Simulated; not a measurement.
# Atoms in SrPtAs

SrPtAs in the hexagonal space group P6₃/mmc, with a = 4.208 Å and c = 8.773 Å. Cell and atoms were relaxed with LDA.

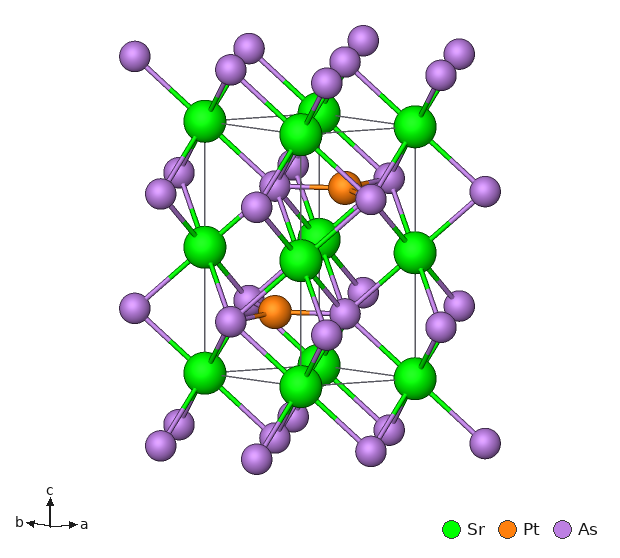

Thin lines mark the conventional cell. Atoms beyond the cell are drawn where they complete the neighbours of those inside.

**How many As atoms surround each Sr, and how are they arranged?** Six As, at the corners of a distorted octahedron, 3.27 Å away.

**By how many As atoms is Pt surrounded, and in which shape?** Three As, in a flat triangle, 2.43 Å away.

Cost of the run (cell relaxation, LDA, SrAsPt, 6 atoms, k-mesh 9×9×4, cutoff 420 eV): 11 s of wall time on 8 threads of Arm Neoverse V2, shared host.
